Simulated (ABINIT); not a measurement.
# ZrO₂: electron bands

ZrO₂ (space group Fm3̄m, No. 225), with a = 5.070 Å. The plot shows bands computed with PBE in ABINIT (a plane-wave cutoff of 980 eV). Dots are the computed points. Zero is the top of the valence band.

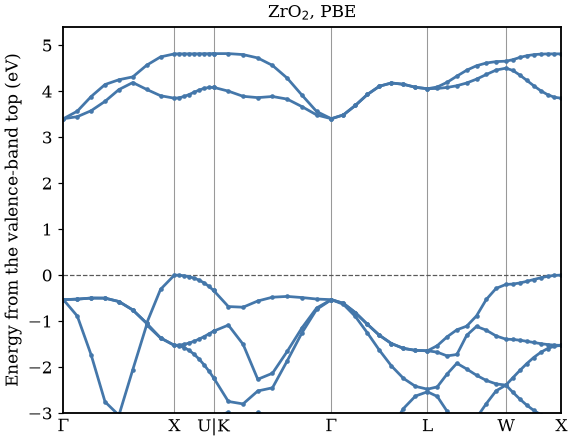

**Where on the path does the valence band peak?** At X.

**Where does the lowest empty state lie?** At Γ.

**Is the gap on this path direct, and how large is it?** Indirect, 3.40 eV; the smallest vertical gap is 3.85 eV.

PBE as a rule gives too small a gap, so the measured one is probably larger.

Measured cost of this study's runs, whether or not they are used above (ABINIT, PBE, ZrO2, 3 atoms, cutoff 36 Ha), all on 4 MPI ranks of Intel Xeon 6975P-C (Granite Rapids), shared host:

| run | k-mesh | wall time |
| --- | --- | --- |
| SCF | 8×8×8 | 11 s |
| bands | – | 7.3 s |

Each time is that of one step. Some steps read the files of earlier runs, which need not all be listed here.
